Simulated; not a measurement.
## Li3As (P6_3/mmc): Li_i (4-fold void), q = −1

Aim: the structure, spin and electronic states of Li_i (4-fold void) in Li3As (P6_3/mmc) with charge −1. The model is a cell of 72 host atoms with 1 Li put in.

Calculated with an electronic-structure code; plane-wave PAW DFT, PBEsol; relaxation and single points of a defect supercell at fixed charge in a uniform background.

## Step 1: Starting point

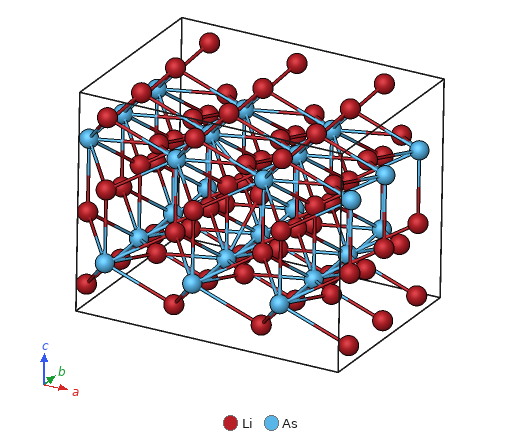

Start, viewed slightly off an axis; lithium red, arsenic blue. Some periodic images of atoms are drawn too.

The cell holds 73 atoms: 55 Li and 18 As. Cell: a = 12.987 Å, b = 12.987 Å, c = 7.729 Å, α = 90.0°, β = 90.0°, γ = 120.0°. It derives from Li3As (space group P6_3/mmc). Nearest the centre at fractional (0.281, 0.281, 0.000): Li73 at 0.00 Å, Li6 at 2.05 Å, Li4 at 2.05 Å, Li34 at 2.05 Å, Li33 at 2.05 Å, Li30 at 2.67 Å, Li12 at 2.67 Å, As8 at 2.74 Å. The cell carries charge −1.

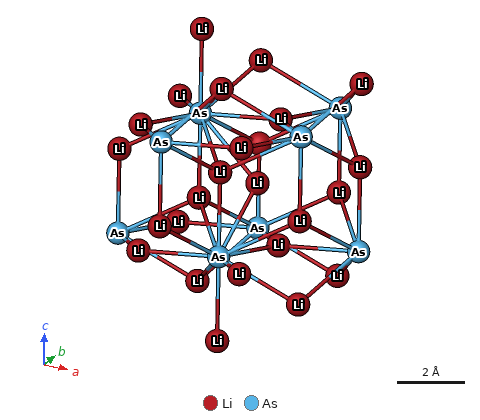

The atoms within 5 Å of the centre.

Structure file:

```xyz
73
Lattice="12.9871 0.0000 0.0000 -6.4935 11.2472 0.0000 0.0000 0.0000 7.7292" Properties=species:S:1:pos:R:3 pbc="T T T"
Li    0.0000    0.0000    1.9323
Li    0.0000    0.0000    5.7969
Li    0.0000    2.4994    4.5188
Li    2.1645    1.2497    0.6542
Li    2.1645    1.2497    3.2104
Li    0.0000    2.4994    7.0750
As    0.0000    2.4994    1.9323
As    2.1645    1.2497    5.7969
Li   -2.1645    3.7491    1.9323
Li   -2.1645    3.7491    5.7969
Li   -2.1645    6.2484    4.5188
Li    0.0000    4.9987    0.6542
Li    0.0000    4.9987    3.2104
Li   -2.1645    6.2484    7.0750
As   -2.1645    6.2484    1.9323
As    0.0000    4.9987    5.7969
Li   -4.3290    7.4981    1.9323
Li   -4.3290    7.4981    5.7969
Li   -4.3290    9.9975    4.5188
Li   -2.1645    8.7478    0.6542
Li   -2.1645    8.7478    3.2104
Li   -4.3290    9.9975    7.0750
As   -4.3290    9.9975    1.9323
As   -2.1645    8.7478    5.7969
Li    4.3290    0.0000    1.9323
Li    4.3290    0.0000    5.7969
Li    4.3290    2.4994    4.5188
Li    6.4935    1.2497    0.6542
Li    6.4935    1.2497    3.2104
Li    4.3290    2.4994    7.0750
As    4.3290    2.4994    1.9323
As    6.4935    1.2497    5.7969
Li    2.1645    3.7491    1.9323
Li    2.1645    3.7491    5.7969
Li    2.1645    6.2484    4.5188
Li    4.3290    4.9987    0.6542
Li    4.3290    4.9987    3.2104
Li    2.1645    6.2484    7.0750
As    2.1645    6.2484    1.9323
As    4.3290    4.9987    5.7969
Li    0.0000    7.4981    1.9323
Li    0.0000    7.4981    5.7969
Li    0.0000    9.9975    4.5188
Li    2.1645    8.7478    0.6542
Li    2.1645    8.7478    3.2104
Li    0.0000    9.9975    7.0750
As    0.0000    9.9975    1.9323
As    2.1645    8.7478    5.7969
Li    8.6581    0.0000    1.9323
Li    8.6581    0.0000    5.7969
Li    8.6581    2.4994    4.5188
Li   10.8226    1.2497    0.6542
Li   10.8226    1.2497    3.2104
Li    8.6581    2.4994    7.0750
As    8.6581    2.4994    1.9323
As   10.8226    1.2497    5.7969
Li    6.4935    3.7491    1.9323
Li    6.4935    3.7491    5.7969
Li    6.4935    6.2484    4.5188
Li    8.6581    4.9987    0.6542
Li    8.6581    4.9987    3.2104
Li    6.4935    6.2484    7.0750
As    6.4935    6.2484    1.9323
As    8.6581    4.9987    5.7969
Li    4.3290    7.4981    1.9323
Li    4.3290    7.4981    5.7969
Li    4.3290    9.9975    4.5188
Li    6.4935    8.7478    0.6542
Li    6.4935    8.7478    3.2104
Li    4.3290    9.9975    7.0750
As    4.3290    9.9975    1.9323
As    6.4935    8.7478    5.7969
Li    1.8236    3.1585    0.0000
```

The host's dielectric constants go in as inputs: (7.53, 7.53, 7.64) for the electrons alone, (12.05, 12.05, 12.19) with the ions, computed on the host (DFPT, PBEsol).

The cell's shortest repeat is 7.7 Å.

## Step 2: Geometry, PBEsol

The atoms start from small random displacements, which break the site symmetry. Forces are taken at one point at (¼, ¼, ¼). The cell holds 1 electron more than the neutral one, with a uniform background that keeps it neutral on the whole.

File qm1.relax/input.yaml:

```yaml
crystal:
  lattice:
    - [4.32903254, -3.0e-08, 0.0]
    - [-2.16451625, 3.74905217, 0.0]
    - [0.0, 0.0, 7.72919094]
  atoms:
    - { symbol: Li, position: [0.0, 0.0, 0.25] }
    - { symbol: Li, position: [0.0, 0.0, 0.75] }
    - { symbol: Li, position: [0.33333333, 0.66666667, 0.58463474] }
    - { symbol: Li, position: [0.66666667, 0.33333333, 0.08463474] }
    - { symbol: Li, position: [0.66666667, 0.33333333, 0.41536526] }
    - { symbol: Li, position: [0.33333333, 0.66666667, 0.91536526] }
    - { symbol: As, position: [0.33333333, 0.66666667, 0.25] }
    - { symbol: As, position: [0.66666667, 0.33333333, 0.75] }
  supercell: [3, 3, 1]
  defects: [{ interstitial: { symbol: Li, position: [0.28083, 0.28083, 0.0] } }]
total_charge: -1
basis:
  ecutwfc: 420
  xc_grid: 2
hamiltonian:
  xc: pbesol
kpoints:
  mp_grid: { grid: [1, 1, 1], shift: [0.25, 0.25, 0.25] }
scf:
  occupations: { method: fixed }
  max_iter: 60
output:
  forces: true
  charged_corrections:
    epsilon: [7.53, 7.53, 7.64]
    static_epsilon: [12.05, 12.05, 12.19]
relax:
  f_tol: 0.01
  max_steps: 80
  random_displacement: { seed: 9514 }
checkpoint:
  write: "../qm1.relax.run"
  compress: false
  write_wavefunctions: true
  write_every: 100000
```

On the command line:

```console
$ dft run input.yaml --threads 4 --pin off --max-ram 6594MiB --backend cpu --events-out ev --progress --plain --runs-dir out
```

Numbers of over 12 decimals in the logs are rounded to 6 here.

Output:

```text
[... repeated set-up lines and file paths are left out, and long positions are rounded to six places ...]
Engine: dft, aarch64-unknown-linux-gnu
Pseudopotentials: kind: paw
Pseudopotential: Li, paw, valence charge 3, recommended cutoff 420 eV (normal), Li.paw
Pseudopotential: As, paw, valence charge 15, recommended cutoff 420 eV (normal), As.paw
Functional definition: PBEsol
  exchange = pbesol_x
  correlation = pbesol_c
Crystal: 73 atoms, lattice volume = 1128.987 Å³
Basis set: ecut = 420 eV, 22093 PW (Γ), exchange–correlation on 180×180×108 points (8 copies of the dense FFT grid, shifted against one another)
Bands: 291, of which v1, the nominal top of the filled ones, is band 218 counted from 1 (217 counted from 0)
Symmetry: 1 space group operations
k-points: 1
Non-local potential: Li, projectors of the file, l = 0: 3, l = 1: 2, l = 2: 1
Non-local potential: As, projectors of the file, l = 0: 2, l = 1: 2, l = 2: 3, l = 3: 1
PAW form: soft (Blöchl's): semilocal exchange-correlation on the pseudo side does not see the compensation charge
PAW frozen core: As, regenerated for the run's functional, and the local potential with it (the file was generated under x = pbe(κ = 0.804, μ = 0.219515), c = pbe(β = 0.066725))
PAW one-centre angular grid: Li, 110 points (default); XC on 64 Gauss nodes
PAW one-centre angular grid: As, 590 points (default); XC on 64 Gauss nodes
Initial density: superposition of atomic densities (neutral atoms scaled as one to the charged cell's electrons: chi_scale 0, normalization atom), corrected by the library's trained network
Initial wavefunctions: pseudopotential atomic-orbital guess
Functional: x = pbesol(κ = 0.804, μ = 0.123457), c = pbesol(β = 0.046)
SCF iter   1: F=—  HF=-97843.084853 eV  |F-HF|=—  |Δ(HF+E_count)|=         —  Δρ=7.46e-3  dr2=1.66e0  ethr=1.77e-3  ⟨swp⟩=5.0  Hψ=811  notcnv=0  defer=70
preconditioner: auto → Resta (q_TF=auto, 2.328 Å⁻¹)  ε∞=3.4  [insulator: Δε(μ)=0.186 eV  Ē_g=8.541 eV  n_scr=232 (ndim 8)  ℏωp=13.4 eV  f_vac=0.000  ε∞_Penn≈3.4]
SCF iter   2: F=—  HF=-97842.649518 eV  |F-HF|=—  |Δ(HF+E_count)|=   4.35e-1  Δρ=3.36e-3  dr2=2.97e-1  ethr=3.81e-4  ⟨swp⟩=3.0  Hψ=465  notcnv=0  defer=70
SCF iter   3: F=—  HF=-97842.578945 eV  |F-HF|=—  |Δ(HF+E_count)|=   7.06e-2  Δρ=1.78e-3  dr2=1.12e-1  ethr=6.81e-5  ⟨swp⟩=3.0  Hψ=282  notcnv=0  defer=71
SCF iter   4: F=—  HF=-97842.561528 eV  |F-HF|=—  |Δ(HF+E_count)|=   1.74e-2  Δρ=6.40e-4  dr2=1.28e-2  ethr=2.57e-5  ⟨swp⟩=3.0  Hψ=282  notcnv=0  defer=71
SCF iter   5: F=—  HF=-97842.560189 eV  |F-HF|=—  |Δ(HF+E_count)|=   1.34e-3  Δρ=2.63e-4  dr2=1.30e-3  ethr=2.93e-6  ⟨swp⟩=3.0  Hψ=388  notcnv=0  defer=71
SCF iter   6: F=—  HF=-97842.560259 eV  |F-HF|=—  |Δ(HF+E_count)|=   6.98e-5  Δρ=6.95e-5  dr2=1.93e-4  ethr=2.97e-7  ⟨swp⟩=2.0  Hψ=295  notcnv=0  defer=70
SCF iter   7: F=—  HF=-97842.560252 eV  |F-HF|=—  |Δ(HF+E_count)|=   7.07e-6  Δρ=3.33e-5  dr2=3.65e-5  ethr=4.43e-8  ⟨swp⟩=2.0  Hψ=278  notcnv=0  defer=70
SCF iter   8: F=—  HF=-97842.560250 eV  |F-HF|=—  |Δ(HF+E_count)|=   2.20e-6  Δρ=9.92e-6  dr2=2.67e-6  ethr=8.38e-9  ⟨swp⟩=2.0  Hψ=277  notcnv=0  defer=70
SCF iter   9: F=-97842.560250 eV  HF=-97842.560250 eV  |F-HF|=9.58e-8  |Δ(HF+E_count)|=   8.02e-8  Δρ=2.75e-6  dr2=2.15e-7  ethr=5.73e-10  ⟨swp⟩=4.0  Hψ=743  notcnv=0
SCF 1 converged in 9 iterations: F = -97842.560250 eV  dr2 = 2.15e-7
  greatest PAW one-centre occupation: 1.000 electrons in one spin orbital (limit 2), on the Li atom at site 32 (counted from 0), in its partial waves of l = 0
relax step   1: F+E_penalty+E_count = -97842.56024980 eV  Δ(F+E_penalty+E_count) = +0.000e0 eV  max|allowed force component| = 1.730e0 eV/Å  Δτ_max = 0.0000 Å  (9 SCF iters, dr2 threshold 2.50e-6 eV, accepted)
[... the SCF cycles and remarks between the steps are left out from here to the last step ...]
relax step   2: F+E_penalty+E_count = -97843.98781232 eV  Δ(F+E_penalty+E_count) = -1.428e0 eV  max|allowed force component| = 1.156e0 eV/Å  Δτ_max = 0.1912 Å  (6 SCF iters, dr2 threshold 1.00e-4 eV, accepted)
relax step   3: F+E_penalty+E_count = -97844.43835585 eV  Δ(F+E_penalty+E_count) = -4.505e-1 eV  max|allowed force component| = 6.209e-1 eV/Å  Δτ_max = 0.1949 Å  (6 SCF iters, dr2 threshold 8.35e-5 eV, accepted)
relax step   4: F+E_penalty+E_count = -97844.63817760 eV  Δ(F+E_penalty+E_count) = -1.998e-1 eV  max|allowed force component| = 2.571e-1 eV/Å  Δτ_max = 0.2000 Å  (5 SCF iters, dr2 threshold 1.00e-4 eV, accepted)
relax step   5: F+E_penalty+E_count = -97844.69612411 eV  Δ(F+E_penalty+E_count) = -5.795e-2 eV  max|allowed force component| = 5.670e-2 eV/Å  Δτ_max = 0.2000 Å  (6 SCF iters, dr2 threshold 1.13e-5 eV, accepted)
relax step   6: F+E_penalty+E_count = -97844.52755492 eV  Δ(F+E_penalty+E_count) = +1.686e-1 eV  max|allowed force component| = 2.774e-1 eV/Å  Δτ_max = 0.1564 Å  (8 SCF iters, dr2 threshold 2.01e-7 eV, rejected (line search))
relax step   7: F+E_penalty+E_count = -97844.70307499 eV  Δ(F+E_penalty+E_count) = -6.951e-3 eV  max|allowed force component| = 1.968e-2 eV/Å  Δτ_max = 0.0760 Å  (8 SCF iters, accepted)
relax step   8: F+E_penalty+E_count = -97844.70390854 eV  Δ(F+E_penalty+E_count) = -8.335e-4 eV  max|allowed force component| = 2.367e-2 eV/Å  Δτ_max = 0.0449 Å  (7 SCF iters, accepted)
relax step   9: F+E_penalty+E_count = -97844.69343190 eV  Δ(F+E_penalty+E_count) = +1.048e-2 eV  max|allowed force component| = 6.894e-2 eV/Å  Δτ_max = 0.0246 Å  (7 SCF iters, rejected (line search))
SCF iter   1: F=—  HF=-97844.705556 eV  |F-HF|=—  |Δ(HF+E_count)|=         —  Δρ=1.45e-3  dr2=8.81e-3  ethr=1.99e-5  ⟨swp⟩=5.0  Hψ=441  notcnv=0  defer=71
SCF iter   2: F=—  HF=-97844.704784 eV  |F-HF|=—  |Δ(HF+E_count)|=   7.72e-4  Δρ=7.74e-4  dr2=2.71e-3  ethr=2.02e-6  ⟨swp⟩=1.0  Hψ=299  notcnv=0  defer=70
SCF iter   3: F=—  HF=-97844.704487 eV  |F-HF|=—  |Δ(HF+E_count)|=   2.97e-4  Δρ=5.99e-5  dr2=1.78e-4  ethr=6.22e-7  ⟨swp⟩=2.0  Hψ=278  notcnv=0  defer=68
SCF iter   4: F=—  HF=-97844.704461 eV  |F-HF|=—  |Δ(HF+E_count)|=   2.62e-5  Δρ=2.76e-5  dr2=2.35e-5  ethr=4.09e-8  ⟨swp⟩=2.0  Hψ=278  notcnv=0  defer=68
SCF iter   5: F=—  HF=-97844.704553 eV  |F-HF|=—  |Δ(HF+E_count)|=   9.19e-5  Δρ=8.71e-6  dr2=2.94e-6  ethr=5.39e-9  ⟨swp⟩=2.0  Hψ=278  notcnv=0  defer=68
SCF iter   6: F=—  HF=-97844.704553 eV  |F-HF|=—  |Δ(HF+E_count)|=   1.57e-7  Δρ=3.36e-6  dr2=3.53e-7  ethr=6.75e-10  ⟨swp⟩=2.0  Hψ=278  notcnv=0  defer=68
SCF iter   7: F=-97844.704553 eV  HF=-97844.704553 eV  |F-HF|=1.22e-8  |Δ(HF+E_count)|=   8.66e-9  Δρ=1.10e-6  dr2=2.72e-8  ethr=2.29e-11  ⟨swp⟩=4.0  Hψ=695  notcnv=0
SCF 10 converged in 7 iterations: F = -97844.704553 eV  dr2 = 2.72e-8
relax step  10: F+E_penalty+E_count = -97844.70455273 eV  Δ(F+E_penalty+E_count) = -6.442e-4 eV  max|allowed force component| = 6.303e-3 eV/Å  Δτ_max = 0.0082 Å  (7 SCF iters, accepted)
NSCF: frozen V_eff on 1 k-points
the band table was solved once a step of the walk had ended and its energy, with any forces and stress, was formed, with the checks that follow a solve (1217 applications of the Hamiltonian). They found nothing against the state; [...]
SCF converged after 7 iterations
Free energy (F): -97844.704553 eV
Harris-Foulkes:  -97844.704553 eV  (|F-HF|=1.22e-8)
Internal energy: -97844.704553 eV  (E = F + TS)
E sigma→0 (E₀):  -97844.704553 eV
Fermi energy:    5.785197 eV
--- Per-component energies (eV) ---
  E_band       = -9671.203245
  E_kinetic    = 3108.581556
  E_local      = -44769.045657  (includes V_loc(G=0)·N_el)
  E_nonlocal   = -13843.783827
  E_hartree    = 22278.281582
  E_xc         = -2025.580371
  E_vxc        = -2218.790701  (∫ρ·V_xc dr)
  E_paw        = -33365.134116  (= ΣΔE_a)
  E_vpaw       = 3495.272124  (= ΣTr[D̂ρ^β])
  E_aug_tail   = 0.000913  (compensation charges beyond the density's cutoff)
  E_ewald      = -29245.420350
  E_core_change = 17.395716  (= ΣΔE_core)
  E_smearing   = -0.000000  (= −TS)
  E_closure    = -0.000000  (closes the sum)
  E_deformation_potential = -13.368883  (in the stress; not in F)
  Σ components = -97844.704553   (vs F -97844.704553, Δ=0.00e0)
--- Forces (eV/Å), atoms counted from 1 ---
  atom   1  Li     0.00036129    -0.00024670     0.00004419
  atom   2  Li    -0.00059532    -0.00003138    -0.00002024
  [... 1 atom left out ...]
  atom   4  Li     0.00089882    -0.00116686     0.00021424
  [... 1 atom left out ...]
  atom   6  Li     0.00207996     0.00194937    -0.00116127
  atom   7  As     0.00213714    -0.00132570    -0.00118653
  atom   8  As    -0.00044406     0.00266416     0.00152732
  [... 3 atoms left out ...]
  atom  12  Li    -0.00157188     0.00125827    -0.00229686
  [... 17 atoms left out ...]
  atom  30  Li     0.00111335    -0.00013697    -0.00036219
  [... 2 atoms left out ...]
  atom  33  Li     0.00156663     0.00026494     0.00360365
  atom  34  Li    -0.00283648     0.00047113     0.00630286
  [... 3 atoms left out ...]
  atom  38  Li    -0.00178900    -0.00156199    -0.00082576
  [... 34 atoms left out ...]
  atom  73  Li    -0.00142726    -0.00261024    -0.00465222
  max |Σ_I F_I| component: 5.36e-6 eV/Å
--- Charged-cell corrections in eV (Makov–Payne, q = -1.000 e, ε = [12.050, 12.050, 12.190]) ---
  F (periodic)     = -97844.704553  (uncorrected; the corrections below are reported, never added to it)
  E_corr1          = +0.152154  (monopole, q²α_M/2ε̄L, of the cell on which ε is isotropic)
  F Makov-Payne    = -97844.552399  (F + E_corr1; no measured alignment; for a localised charge, not one spread in a band: unchecked)
  no potential alignment in this run, which stands beside a crystal: run the host's input off dft write-host-input, and read the two finished runs by dft place-levels (neither reads a slab, a wire or a sheet, whose cell leaves a vacuum)
--- Band table (eV) ---
  k-point 0: bands = ["-41.2890", "-40.6388", "-40.6320", "-40.6285", [... 283 left out ...] "10.6932", "10.7426", "10.8326", "10.8767"]
--- Relaxed structure (10 steps of the walk, 8 accepted, 0 SCFs on fresh bases) ---
  F+E_penalty+E_count = -97844.70455273 eV   max|allowed force component| = 6.303e-3 eV/Å
  atoms:
    - { symbol: Li, position: [-0.001374, 0.000857, 0.248163] }
    - { symbol: Li, position: [0.001076, -0.002477, 0.739413] }
    [... 1 atom left out ...]
    - { symbol: Li, position: [0.219382, 0.103905, 0.093815] }
    [... 1 atom left out ...]
    - { symbol: Li, position: [0.101481, 0.212801, 0.906285] }
    - { symbol: As, position: [0.112547, 0.226800, 0.238414] }
    - { symbol: As, position: [0.226599, 0.113262, 0.759584] }
    [... 3 atoms left out ...]
    - { symbol: Li, position: [0.216993, 0.445407, 0.087564] }
    [... 17 atoms left out ...]
    - { symbol: Li, position: [0.451180, 0.217168, 0.913869] }
    [... 2 atoms left out ...]
    - { symbol: Li, position: [0.330243, 0.334075, 0.307449] }
    - { symbol: Li, position: [0.335839, 0.330890, 0.664596] }
    [... 3 atoms left out ...]
    - { symbol: Li, position: [0.446046, 0.561837, 0.908806] }
    [... 34 atoms left out ...]
    - { symbol: Li, position: [0.331985, 0.329130, -0.020302] }
```

The job ended after 1.8 min (4 threads of Arm Neoverse V2, shared host; peak memory 2 GiB; 6.8 min of CPU time).

Step by step:

```
step  energy less that of the first step (eV)  largest force component (eV/Å)
   1                                   0.0000                          1.7304
   2                                  -1.4276                          1.1558
   3                                  -1.8781                          0.6209
   4                                  -2.0779                          0.2571
   5                                  -2.1359                          0.0567
   6                                  -1.9673                          0.2774
   7                                  -2.1428                          0.0197
   8                                  -2.1437                          0.0237
   9                                  -2.1332                          0.0689
  10                                  -2.1443                          0.0063
```

Relaxation steps 6, 9 were tried and not accepted.

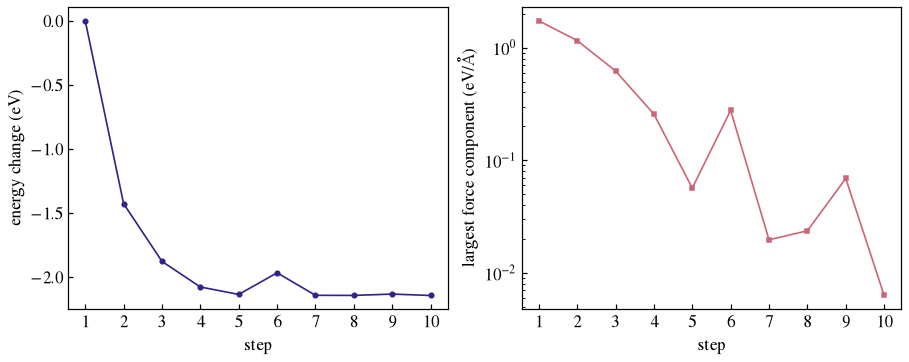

Energy and largest force along the relaxation.

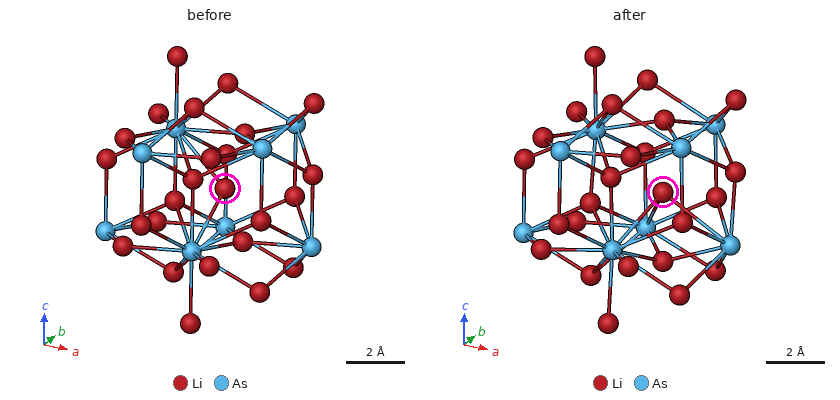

Before and after: the atoms that start within 5 Å of the centre. Li73, which moves most, is ringed if it is among them.

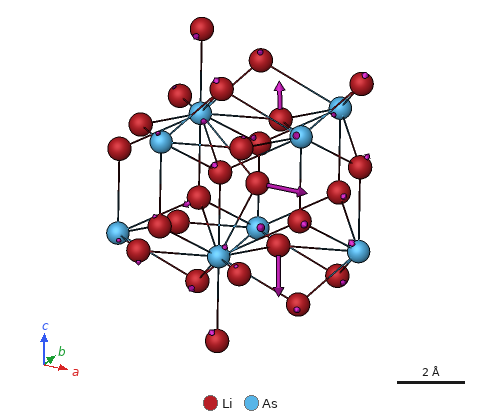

Displacements in the relaxation from the typed sites near the centre, exaggerated, the mean shift taken out; the longest in the cell stands for 0.67 Å.

The atoms that moved most (Å, from the sites as typed, ahead of the random displacement, the mean shift of all atoms taken out):

| atom | dx | dy | dz | length |
| --- | --- | --- | --- | --- |
| Li73 | 0.346 | 0.550 | -0.152 | 0.667 |
| Li34 | 0.044 | -0.021 | -0.655 | 0.657 |
| Li33 | -0.050 | 0.015 | 0.449 | 0.452 |
| As16 | 0.120 | -0.072 | 0.034 | 0.143 |
| Li6 | -0.069 | -0.100 | -0.065 | 0.137 |
| Li18 | 0.007 | -0.016 | 0.135 | 0.136 |
| As40 | -0.018 | -0.085 | 0.098 | 0.131 |
| Li30 | 0.116 | -0.051 | -0.006 | 0.126 |

The largest force component ends at 0.0063 eV/Å, within the tolerance of 0.01 eV/Å. The energy fell by 2.14 eV, counted from the randomly displaced start.

Neighbours of Li73 at the end:

```
atom  distance (Å)
Li34         2.436
Li33         2.534
Li30         2.650
 Li6         2.654
Li38         2.674
 Li4         2.682
Li36         2.714
Li12         2.731
```

(Continued in part 2 of 2.)

[Logs are printed without paths, hosts, clocks, repeated set-up lines and the standing remarks that a program may print on its own settings, such as how far it seeks lower states.]

[Hosts, paths, dates, database ids (printed as entryN), source tags and the programs' standing remarks are cut or masked in the printed files.]

[A defect's name tells the site on which it was built; relaxed atoms can leave that site.]

[For some hosts the program warned that the k-mesh of the response run may be too coarse for force constants and the static dielectric constant; such warnings are not shown here.]
